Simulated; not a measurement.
# SnH2 (triplet): inputs that go wrong at distance Sn1–H2 = 4.682 Å

2 inputs are run for SnH2 (triplet) as typed; the log has to tell whether the result can be used and what must change.

The runs use an electronic-structure code, Gaussian basis; the settings change from run to run.

19 further runs of the same task are left out: 16 that didn't finish, 3 set aside as unsound or not needed.

## (1) What is computed

The geometry derives from a PBE0/def2-TZVP stationary point (not a proven minimum). One bond is set to the value named and the two fragments are kept rigid. No spin-orbit coupling is included. Elements past krypton take def2 core potentials.

3 atoms, charge 0, spin multiplicity 3.

Atoms are counted from 1 here; the program's logs count them from 0.

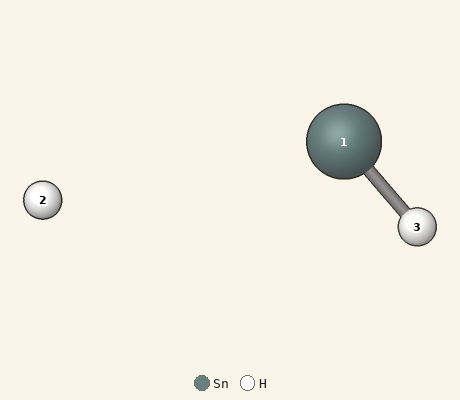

The structure; tin teal, hydrogen white; atoms are numbered from 1 in the order of the file.

## (2) Attempt 1

The input, in.yaml:

```yaml
crystal:
  periodic: [false, false, false]
  atoms:
    - {symbol: Sn, position_ang: [0.000000, -0.026839, 0.021416]}
    - {symbol: H, position_ang: [0.000000, 2.325977, -4.026469]}
    - {symbol: H, position_ang: [0.000000, 0.835005, 1.504169]}
basis:
  gaussian: {orbitals: def2-SVP}
magnetization: {spin_polarized: false, initial_magnetization: 2}
correlation: {method: sc_nevpt2, electrons: outside_noble_gas, active_space: {window: {electrons: 6, orbitals: 4}}}
scf: {lower_state_search: full}
output: {forces: true}
```

Command:

```sh
$ dft run in.yaml --threads 1 --pin off --events-out ev --progress --plain --max-ram 2393MiB
```

Standard output:

```text
Functional definition: HF
  name "HF"
  cite "Fock, Z. Phys. 61, 126 (1930) doi:10.1007/BF01340294"
  parent pbe
  exchange = exact_x
  correlation = 0
445 factors; integrals over basis functions are off by at most 5.1e-4 eV
mean field evaluation 1: about -5833.3789 eV, gradient 6.9e0 eV
mean field evaluation 2: about -5833.3921 eV, gradient 6.9e0 eV
mean field evaluation 4: about -5833.8324 eV, gradient 2.3e0 eV
mean field evaluation 8: about -5833.9184 eV, gradient 1.2e-1 eV
mean field evaluation 16: about -5833.9138 eV, gradient 1.4e-1 eV
mean field evaluation 32: about -5833.9185 eV, gradient 1.8e-2 eV
mean field evaluation 64: about -5833.9130 eV, gradient 3.3e-1 eV
mean field evaluation 96: about -5833.9091 eV, gradient 5.1e-1 eV
mean field evaluation 128: about -5833.9186 eV, gradient 2.6e-6 eV
mean field -5833.91862447 eV, -214.3925550773 hartree, gradient 3.8e-6 eV, S^2 2.000000; 10 other end points of the search recorded, 0 dependent functions left out
reference -5833.91862447 eV, -214.3925550773 hartree; 13, 11 occupied and 23, 25 virtual orbitals, 445 factors
state -5833.91862447 eV, -214.3925550773 hartree
state -5833.91862447 eV, -214.3925550773 hartree; corrected -5835.22112729 eV, -214.4404211729 hartree
the calculation of the forces begins
Error: an active orbital is full or empty, and SC-NEVPT2 has no forces then: leave it out of the active space
```

Wall time 2.7 s (1 thread of Intel Xeon Platinum 8259CL at 2.50GHz, shared host).

**Diagnosis.** The run stopped with an error. It says: «an active orbital is full or empty, and SC-NEVPT2 has no forces then: leave it out of the active space». Cure: drop the forces, or choose an active space whose orbitals are all partly filled.

## (3) Attempt 2

The input, in.yaml:

```yaml
crystal:
  periodic: [false, false, false]
  atoms:
    - {symbol: Sn, position_ang: [0.000000, -0.026839, 0.021416]}
    - {symbol: H, position_ang: [0.000000, 2.325977, -4.026469]}
    - {symbol: H, position_ang: [0.000000, 0.835005, 1.504169]}
basis:
  gaussian: {orbitals: def2-mTZVP}
magnetization: {spin_polarized: false, initial_magnetization: 2}
correlation: {active_space: {ras: {orbitals: [2, 2, 29], electrons: 7, max_holes: 2, max_particles: 2}, fixed_orbitals: true}}
accuracy: high
output: {forces: true}
```

The command is unchanged.

Standard output:

```text
Functional definition: HF
  name "HF"
  cite "Fock, Z. Phys. 61, 126 (1930) doi:10.1007/BF01340294"
  parent pbe
  exchange = exact_x
  correlation = 0
851 factors; integrals over basis functions are off by at most 3.0e-9 eV
mean field evaluation 1: about -5833.2615 eV, gradient 7.1e0 eV
mean field evaluation 2: about -5833.3212 eV, gradient 7.2e0 eV
mean field evaluation 4: about -5833.8886 eV, gradient 2.4e0 eV
mean field evaluation 8: about -5833.9889 eV, gradient 1.4e-1 eV
mean field evaluation 16: about -5833.9893 eV, gradient 2.6e-8 eV
mean field evaluation 32: about -5833.9834 eV, gradient 2.0e-1 eV
mean field evaluation 64: about -5833.9893 eV, gradient 4.7e-3 eV
mean field -5833.98927342 eV, -214.3951513780 hartree, gradient 2.7e-8 eV, S^2 2.000000; 6 other end points of the search recorded, 0 dependent functions left out
reference -5833.98927342 eV, -214.3951513780 hartree; 13, 11 occupied and 29, 31 virtual orbitals, 851 factors
Error: 7 electrons in 33 orbitals form no window around the highest filled level of the reference
```

Wall time 2.6 s (1 thread of Intel Xeon Platinum 8259CL at 2.50GHz, shared host).

**Diagnosis.** The run stopped with an error. The electron count of the restricted space is wrong. Cure: count the correlated electrons again.

## (4) Summary

| attempt | level | ended | cause | time |
| --- | --- | --- | --- | --- |
| 1 | NEVPT2(6,4)/def2-SVP | stopped by an error | an active orbital is full or empty, and SC-NEVPT2 has no forces then: leave it out of the active space | 2.7 s |
| 2 | CISD/def2-mTZVP | stopped by an error | the electron count of the restricted space is wrong | 2.6 s |

2 stopped by an error.
